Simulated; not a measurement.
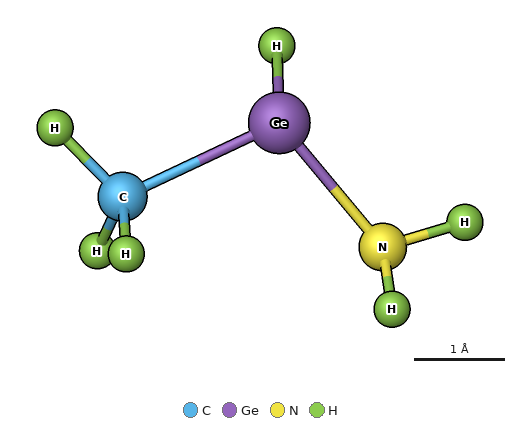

The starting structure (ball-and-stick view, seen at a tilt). Sticks mark near contacts. Bond lengths as drawn: C–Ge 1.96 Å, C–H 1.09 Å, Ge–H 1.56 Å, Ge–N 1.85 Å and H–N 1.01 Å.

CH6GeN: molecular dynamics (part 1 of 3)

System: CH6GeN, multiplicity 2.
Method: UKS PBE-d3bj/6-31G*.

The geometry comes from this level: PBE0-D4/def2-TZVP.

The program's output
```
Functional definition: PBE
  name "PBE"
  cite "Perdew, Burke & Ernzerhof, Phys. Rev. Lett. 77, 3865 (1996) doi:10.1103/PhysRevLett.77.3865"
  parent pbe
  parameter kappa = 0.804
  parameter beta = 0.06672455060314922
  exchange = pbe_x(kappa = kappa, mu = beta*pi^2/3)
  correlation = pbe_c(beta = beta)
978 factors; their error is unknown
mean field evaluation 1: about -59109.6526 eV, gradient 5.6e1 eV
mean field evaluation 2: about -59059.2427 eV, gradient 1.0e2 eV
mean field evaluation 4: about -59121.9941 eV, gradient 1.1e1 eV
mean field evaluation 8: about -59122.5696 eV, gradient 2.8e-1 eV
mean field evaluation 16: about -59122.5353 eV, gradient 2.2e-4 eV
mean field -59122.53530009 eV, -2172.7130975846 hartree, gradient 1.5e-5 eV, S^2 0.751252; 0 other end points of the search recorded, 0 dependent functions left out
the calculation of the forces begins
reference -59122.53533368 eV, -2172.7130988190 hartree; 26, 25 occupied and 51, 52 virtual orbitals, 978 factors
md step     0: t =     0.00 fs  T =   622.2 K  F+E_penalty+E_count = -59122.68575476 eV  E_kin = 0.723856 eV  (29 SCF iters)
these checks for a lower state are left out or cut short: starts, cluster_reference, orbital_swaps, neighbouring_geometries, increment
978 factors; their error is unknown
mean field -59122.15748773 eV, -2172.6992132365 hartree, gradient 2.3e-5 eV, S^2 0.751299; 0 other end points of the search recorded, 0 dependent functions left out
the calculation of the forces begins
reference -59122.15752089 eV, -2172.6992144549 hartree; 26, 25 occupied and 51, 52 virtual orbitals, 978 factors
md step     1: t =     2.00 fs  T =   510.3 K  F+E_penalty+E_count = -59122.30851282 eV  E_kin = 0.593633 eV  (31 SCF iters, 3 dispersion substeps)
[... from here on the SCF iterations and repeated set-up lines of each step are left out, up to the last step ...]
md step     2: t =     4.00 fs  T =   392.8 K  F+E_penalty+E_count = -59122.23016693 eV  E_kin = 0.456962 eV  (31 SCF iters, 3 dispersion substeps)
md step     3: t =     6.00 fs  T =   452.4 K  F+E_penalty+E_count = -59122.44223276 eV  E_kin = 0.526250 eV  (31 SCF iters, 3 dispersion substeps)
md step     4: t =     8.00 fs  T =   298.0 K  F+E_penalty+E_count = -59122.07070807 eV  E_kin = 0.346716 eV  (31 SCF iters, 3 dispersion substeps)
md step     5: t =    10.00 fs  T =   494.6 K  F+E_penalty+E_count = -59122.26508343 eV  E_kin = 0.575362 eV  (33 SCF iters, 3 dispersion substeps)
md step     6: t =    12.00 fs  T =   324.5 K  F+E_penalty+E_count = -59121.98587912 eV  E_kin = 0.377504 eV  (32 SCF iters, 3 dispersion substeps)
md step     7: t =    14.00 fs  T =   426.7 K  F+E_penalty+E_count = -59122.11321594 eV  E_kin = 0.496444 eV  (31 SCF iters, 3 dispersion substeps)
md step     8: t =    16.00 fs  T =   415.5 K  F+E_penalty+E_count = -59122.10972934 eV  E_kin = 0.483416 eV  (32 SCF iters, 3 dispersion substeps)
md step     9: t =    18.00 fs  T =   520.0 K  F+E_penalty+E_count = -59122.37185946 eV  E_kin = 0.604925 eV  (32 SCF iters, 3 dispersion substeps)
md step    10: t =    20.00 fs  T =   511.2 K  F+E_penalty+E_count = -59122.31298588 eV  E_kin = 0.594690 eV  (30 SCF iters, 3 dispersion substeps)
md step    11: t =    22.00 fs  T =   522.5 K  F+E_penalty+E_count = -59122.31991010 eV  E_kin = 0.607814 eV  (30 SCF iters, 3 dispersion substeps)
md step    12: t =    24.00 fs  T =   459.2 K  F+E_penalty+E_count = -59122.23410822 eV  E_kin = 0.534174 eV  (31 SCF iters, 3 dispersion substeps)
md step    13: t =    26.00 fs  T =   526.3 K  F+E_penalty+E_count = -59122.38136426 eV  E_kin = 0.612208 eV  (30 SCF iters, 3 dispersion substeps)
md step    14: t =    28.00 fs  T =   511.9 K  F+E_penalty+E_count = -59122.28683632 eV  E_kin = 0.595464 eV  (32 SCF iters, 3 dispersion substeps)
md step    15: t =    30.00 fs  T =   378.0 K  F+E_penalty+E_count = -59122.22475538 eV  E_kin = 0.439686 eV  (31 SCF iters, 3 dispersion substeps)
md step    16: t =    32.00 fs  T =   372.0 K  F+E_penalty+E_count = -59122.31405985 eV  E_kin = 0.432707 eV  (31 SCF iters, 3 dispersion substeps)
md step    17: t =    34.00 fs  T =   313.6 K  F+E_penalty+E_count = -59122.17410591 eV  E_kin = 0.364857 eV  (32 SCF iters, 3 dispersion substeps)
md step    18: t =    36.00 fs  T =   361.6 K  F+E_penalty+E_count = -59122.27680508 eV  E_kin = 0.420625 eV  (30 SCF iters, 3 dispersion substeps)
md step    19: t =    38.00 fs  T =   286.4 K  F+E_penalty+E_count = -59122.22893143 eV  E_kin = 0.333215 eV  (31 SCF iters, 3 dispersion substeps)
md step    20: t =    40.00 fs  T =   311.4 K  F+E_penalty+E_count = -59122.23301176 eV  E_kin = 0.362266 eV  (31 SCF iters, 3 dispersion substeps)
md step    21: t =    42.00 fs  T =   355.1 K  F+E_penalty+E_count = -59122.32084355 eV  E_kin = 0.413139 eV  (31 SCF iters, 3 dispersion substeps)
md step    22: t =    44.00 fs  T =   404.8 K  F+E_penalty+E_count = -59122.38037660 eV  E_kin = 0.470914 eV  (32 SCF iters, 3 dispersion substeps)
md step    23: t =    46.00 fs  T =   385.3 K  F+E_penalty+E_count = -59122.31262054 eV  E_kin = 0.448224 eV  (31 SCF iters, 3 dispersion substeps)
md step    24: t =    48.00 fs  T =   432.8 K  F+E_penalty+E_count = -59122.35268278 eV  E_kin = 0.503523 eV  (30 SCF iters, 3 dispersion substeps)
md step    25: t =    50.00 fs  T =   418.7 K  F+E_penalty+E_count = -59122.25941771 eV  E_kin = 0.487071 eV  (31 SCF iters, 3 dispersion substeps)
md step    26: t =    52.00 fs  T =   608.9 K  F+E_penalty+E_count = -59122.43740832 eV  E_kin = 0.708412 eV  (31 SCF iters, 3 dispersion substeps)
md step    27: t =    54.00 fs  T =   488.5 K  F+E_penalty+E_count = -59122.18995690 eV  E_kin = 0.568234 eV  (31 SCF iters, 3 dispersion substeps)
md step    28: t =    56.00 fs  T =   488.8 K  F+E_penalty+E_count = -59122.31949389 eV  E_kin = 0.568696 eV  (31 SCF iters, 3 dispersion substeps)
md step    29: t =    58.00 fs  T =   387.5 K  F+E_penalty+E_count = -59122.18467088 eV  E_kin = 0.450777 eV  (32 SCF iters, 3 dispersion substeps)
md step    30: t =    60.00 fs  T =   357.2 K  F+E_penalty+E_count = -59122.11560764 eV  E_kin = 0.415544 eV  (31 SCF iters, 3 dispersion substeps)
md step    31: t =    62.00 fs  T =   524.3 K  F+E_penalty+E_count = -59122.35541819 eV  E_kin = 0.609951 eV  (30 SCF iters, 3 dispersion substeps)
md step    32: t =    64.00 fs  T =   392.1 K  F+E_penalty+E_count = -59121.92718665 eV  E_kin = 0.456115 eV  (31 SCF iters, 3 dispersion substeps)
md step    33: t =    66.00 fs  T =   595.3 K  F+E_penalty+E_count = -59122.26871163 eV  E_kin = 0.692529 eV  (32 SCF iters, 3 dispersion substeps)
md step    34: t =    68.00 fs  T =   435.4 K  F+E_penalty+E_count = -59121.91897095 eV  E_kin = 0.506484 eV  (31 SCF iters, 3 dispersion substeps)
md step    35: t =    70.00 fs  T =   554.8 K  F+E_penalty+E_count = -59122.01048373 eV  E_kin = 0.645426 eV  (32 SCF iters, 3 dispersion substeps)
md step    36: t =    72.00 fs  T =   648.4 K  F+E_penalty+E_count = -59122.26327143 eV  E_kin = 0.754354 eV  (31 SCF iters, 3 dispersion substeps)
md step    37: t =    74.00 fs  T =   471.6 K  F+E_penalty+E_count = -59121.79630626 eV  E_kin = 0.548636 eV  (30 SCF iters, 3 dispersion substeps)
md step    38: t =    76.00 fs  T =   689.2 K  F+E_penalty+E_count = -59122.13990577 eV  E_kin = 0.801801 eV  (32 SCF iters, 3 dispersion substeps)
md step    39: t =    78.00 fs  T =   375.0 K  F+E_penalty+E_count = -59121.63218112 eV  E_kin = 0.436237 eV  (31 SCF iters, 3 dispersion substeps)
md step    40: t =    80.00 fs  T =   615.1 K  F+E_penalty+E_count = -59121.95440146 eV  E_kin = 0.715609 eV  (32 SCF iters, 3 dispersion substeps)
md step    41: t =    82.00 fs  T =   493.7 K  F+E_penalty+E_count = -59121.68234872 eV  E_kin = 0.574286 eV  (32 SCF iters, 3 dispersion substeps)
md step    42: t =    84.00 fs  T =   601.1 K  F+E_penalty+E_count = -59122.02118369 eV  E_kin = 0.699321 eV  (32 SCF iters, 3 dispersion substeps)
md step    43: t =    86.00 fs  T =   457.7 K  F+E_penalty+E_count = -59121.78681050 eV  E_kin = 0.532485 eV  (32 SCF iters, 3 dispersion substeps)
md step    44: t =    88.00 fs  T =   655.9 K  F+E_penalty+E_count = -59122.05921052 eV  E_kin = 0.763006 eV  (33 SCF iters, 3 dispersion substeps)
md step    45: t =    90.00 fs  T =   455.2 K  F+E_penalty+E_count = -59121.91924440 eV  E_kin = 0.529600 eV  (33 SCF iters, 3 dispersion substeps)
md step    46: t =    92.00 fs  T =   632.3 K  F+E_penalty+E_count = -59122.29063019 eV  E_kin = 0.735533 eV  (31 SCF iters, 3 dispersion substeps)
md step    47: t =    94.00 fs  T =   560.7 K  F+E_penalty+E_count = -59122.06326686 eV  E_kin = 0.652301 eV  (32 SCF iters, 3 dispersion substeps)
md step    48: t =    96.00 fs  T =   583.2 K  F+E_penalty+E_count = -59122.03801148 eV  E_kin = 0.678428 eV  (31 SCF iters, 3 dispersion substeps)
md step    49: t =    98.00 fs  T =   701.4 K  F+E_penalty+E_count = -59122.26364153 eV  E_kin = 0.815933 eV  (33 SCF iters, 3 dispersion substeps)
these checks for a lower state are left out or cut short: starts, cluster_reference, orbital_swaps, neighbouring_geometries, increment
978 factors; their error is unknown
mean field -59121.66116407 eV, -2172.6809736785 hartree, gradient 2.0e-5 eV, S^2 0.751258; 0 other end points of the search recorded, 0 dependent functions left out
the calculation of the forces begins
reference -59121.66119884 eV, -2172.6809749560 hartree; 26, 25 occupied and 51, 52 virtual orbitals, 978 factors
978 factors; their error is unknown
mean field evaluation 416: about -59121.6090 eV, gradient 3.5e0 eV
mean field -59121.66116407 eV, -2172.6809736785 hartree, gradient 2.3e-5 eV, S^2 0.751258; 1 other end points of the search recorded, 0 dependent functions left out
the calculation of the forces begins
reference -59121.66119884 eV, -2172.6809749560 hartree; 26, 25 occupied and 51, 52 virtual orbitals, 978 factors
md step    50: t =   100.00 fs  T =   525.0 K  F+E_penalty+E_count = -59121.80510525 eV  E_kin = 0.610770 eV  (31 SCF iters, 3 dispersion substeps)
```

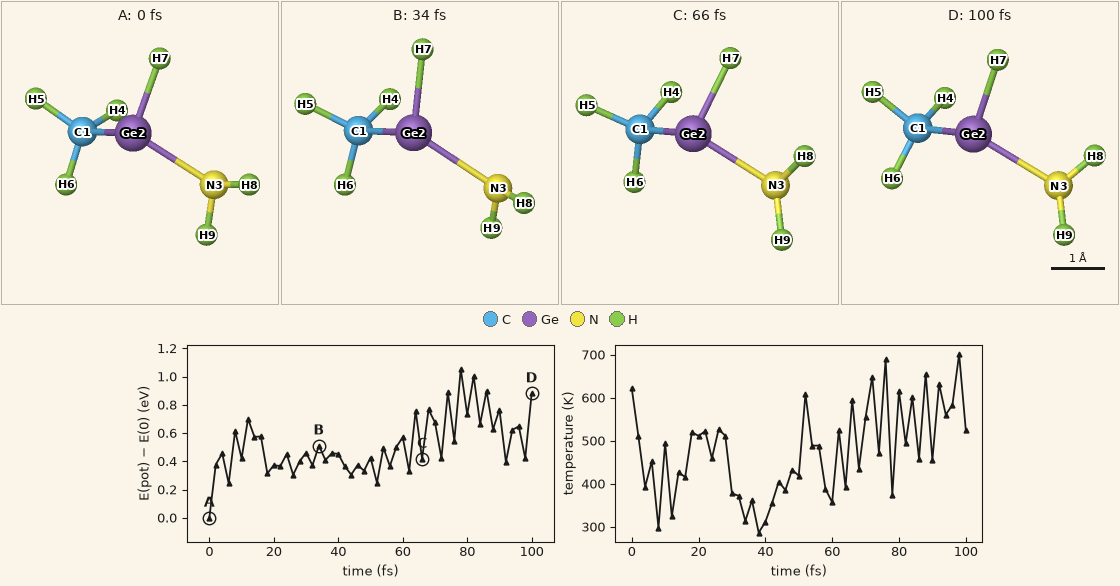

Frames of the molecular dynamics (ball-and-stick, seen at a tilt) above the curves, on which the letters mark them. The trajectory kept here has 51 frames over 100 fs. The temperature starts at 622 K, ranges from 286 to 701 K and averages 528 K over the second half. The potential energy ends 0.881 eV above its first value. After an unweighted best fit of the last frame on the first, the root-mean-square displacement is 0.41 Å, and H9 has moved furthest (0.86 Å).

```
Total energy: -59121.80514001 eV, -2172.6862646966 hartree
Atom 0 at    -0.652567     1.418316    -1.069509 Å, force    -0.576946    -1.185797    -2.697664 eV/Å
Atom 1 at     0.716062     0.277476    -0.149071 Å, force     0.232460    -0.012017     0.221952 eV/Å
Atom 2 at     0.030798    -0.947927     1.120565 Å, force    -1.451662     5.483261     2.683074 eV/Å
Atom 3 at    -1.494183     0.850913    -1.767311 Å, force     1.549078     1.213200     2.256833 eV/Å
Atom 4 at    -0.116137     2.003675    -1.855810 Å, force     0.239546    -0.289294     0.293676 eV/Å
Atom 5 at    -0.961291     2.185551    -0.370300 Å, force    -0.942750     0.031392     0.402064 eV/Å
Atom 6 at     1.584716    -0.647809    -1.129253 Å, force    -0.428591     0.173876    -0.000247 eV/Å
Atom 7 at     0.276992    -1.797431     0.850030 Å, force     1.643215    -5.419075    -1.366226 eV/Å
Atom 8 at     0.222272    -0.817934     2.162112 Å, force    -0.264350     0.004454    -1.793463 eV/Å
Dipole moment:     0.024070    -0.051386     0.056901 e Å
```

Trajectory as extended XYZ (Å, eV, eV/Å), 51 frames, from step=0 to step=50
```
9
Properties=species:S:1:pos:R:3:forces:R:3 step=0 time_fs=0.0 energy=-59122.68575 temperature=622.2
C    -0.7526    0.9422   -0.7242   -0.0196  -0.0968  -0.0166
Ge    0.9180    0.1488   -0.0612    0.3826   0.5725   0.0945
N     0.4209   -1.1725    1.1316   -0.3225  -0.3488  -0.3203
H    -1.3799    0.1547   -1.1474   -0.2113  -0.2384  -0.1434
H    -0.5369    1.6838   -1.4939    0.0922   0.2382  -0.2448
H    -1.2922    1.4302    0.0883   -0.1619   0.1594   0.2649
H     1.6650   -0.6093   -1.1976    0.0838  -0.2032  -0.2275
H     1.1709   -1.7629    1.4638    0.4338  -0.2999   0.1692
H    -0.1248   -0.8611    1.9234   -0.2771   0.2169   0.4241
9
Properties=species:S:1:pos:R:3:forces:R:3 step=1 time_fs=2.0 energy=-59122.30851 temperature=510.3
C    -0.7307    0.9356   -0.7171   -1.3016   1.7593  -0.4438
Ge    0.9160    0.1480   -0.0615    0.2764   1.0839   0.6527
N     0.4235   -1.1664    1.1171   -3.0823   0.9932   2.1361
H    -1.3651    0.1590   -1.2196    0.1566   0.3903   0.5027
H    -0.5153    1.7380   -1.5238   -0.1748  -0.9846   1.1471
H    -1.2979    1.4724    0.1534    0.7202  -0.9462  -1.4233
H     1.5875   -0.6644   -1.1187    0.6761  -0.6796  -1.1075
H     1.1704   -1.7100    1.4963    0.8074  -0.5837   0.6014
H    -0.2432   -0.8067    1.9426    1.9221  -1.0327  -2.0654
9
Properties=species:S:1:pos:R:3:forces:R:3 step=2 time_fs=4.0 energy=-59122.23017 temperature=392.8
C    -0.7116    0.9332   -0.7128   -1.6330   2.1293  -0.6223
Ge    0.9151    0.1490   -0.0622    0.5720   1.0729   0.6195
N     0.4202   -1.1580    1.1075   -2.4176   0.3092   2.4649
H    -1.3466    0.1862   -1.2674    0.1735   0.4036   0.7224
H    -0.4861    1.7527   -1.5018   -0.1417  -0.9876   1.1397
H    -1.2786    1.4840    0.1625    0.7264  -1.1335  -1.5705
H     1.5348   -0.7414   -1.0718    0.8400  -0.7443  -1.3502
H     1.1882   -1.6772    1.5382   -0.0644   0.0086   0.2345
H    -0.2933   -0.7957    1.8772    1.9449  -1.0582  -1.6380
9
Properties=species:S:1:pos:R:3:forces:R:3 step=3 time_fs=6.0 energy=-59122.44223 temperature=452.4
C    -0.6957    0.9387   -0.7116   -1.1205   0.7364  -0.2396
Ge    0.9150    0.1502   -0.0639    1.2158   0.2696  -0.0535
N     0.4111   -1.1483    1.1061    1.0458  -1.3651  -0.0291
H    -1.3272    0.2272   -1.2721   -0.1528  -0.0810   0.4066
H    -0.4617    1.7262   -1.4247    0.2939   0.4006  -0.3316
H    -1.2252    1.4616    0.1160   -0.1182  -0.4502  -0.2595
H     1.5100   -0.8300   -1.0745    0.5469  -0.1558  -0.8268
H     1.1896   -1.6541    1.5742   -0.6599   0.3438  -0.1765
H    -0.2675   -0.8306    1.7479   -1.0509   0.3018   1.5100
9
Properties=species:S:1:pos:R:3:forces:R:3 step=4 time_fs=8.0 energy=-59122.07071 temperature=298.0
C    -0.6808    0.9491   -0.7128   -0.2810  -1.7247  -0.4097
Ge    0.9145    0.1513   -0.0659    1.7960  -0.6775  -0.7338
N     0.4044   -1.1422    1.1076    2.8559  -1.8550  -2.1669
H    -1.3252    0.2647   -1.2557   -0.3799  -0.4542  -0.0322
H    -0.4382    1.7162   -1.3525    0.8763   2.1074  -2.0625
H    -1.1711    1.4339    0.0611   -1.4869   0.8306   2.0338
H     1.4929   -0.9160   -1.1144    0.1904   0.5616  -0.1372
H     1.1519   -1.6315    1.5998   -0.0660  -0.0474   0.0787
H    -0.2761   -0.8556    1.6816   -3.5049   1.2592   3.4299
9
Properties=species:S:1:pos:R:3:forces:R:3 step=5 time_fs=10.0 energy=-59122.26508 temperature=494.6
C    -0.6619    0.9541   -0.7174   -0.5902   0.9840  -0.4065
Ge    0.9145    0.1525   -0.0680    2.1994  -1.2405  -1.0617
N     0.4058   -1.1413    1.1054   -3.4334   0.7501   1.4661
H    -1.3388    0.2970   -1.2371   -0.4389  -0.5880  -0.3914
H    -0.3857    1.7835   -1.3602    0.1882   0.2779  -0.6502
H    -1.1768    1.4493    0.0845   -0.6433   0.2284   0.9168
H     1.4691   -0.9768   -1.1710   -0.0115   0.9855   0.3503
H     1.1001   -1.6115    1.6344    1.0224  -0.6889   0.7970
H    -0.4073   -0.8309    1.7572    1.7073  -0.7086  -1.0203
9
Properties=species:S:1:pos:R:3:forces:R:3 step=6 time_fs=12.0 energy=-59121.98588 temperature=324.5
C    -0.6417    0.9632   -0.7252   -1.8065   3.3414   0.0572
Ge    0.9156    0.1531   -0.0714    2.3697  -1.5120  -1.0457
N     0.3980   -1.1385    1.1076   -3.3283   0.1129   3.1906
H    -1.3643    0.3190   -1.2359    0.0301  -0.1558  -0.2726
H    -0.3200    1.8620   -1.3890   -0.5680  -1.4084   0.6249
H    -1.2100    1.4885    0.1409    0.7044  -0.7649  -1.0027
H     1.4498   -0.9888   -1.2231   -0.0826   1.0983   0.6039
H     1.0844   -1.6172    1.7052    0.0063   0.1388  -0.2130
H    -0.4729   -0.8350    1.7969    2.6750  -0.8504  -1.9428
```

Cost: a run of the calculation behind this (9 atoms in its input) took 53 s of wall time on 4 threads of Arm Neoverse V1. Launch command: `dft run in.yaml --threads 4 --pin off --events-out ev --progress --plain --max-ram 10444MiB`. The host was shared, and the program was a development build.
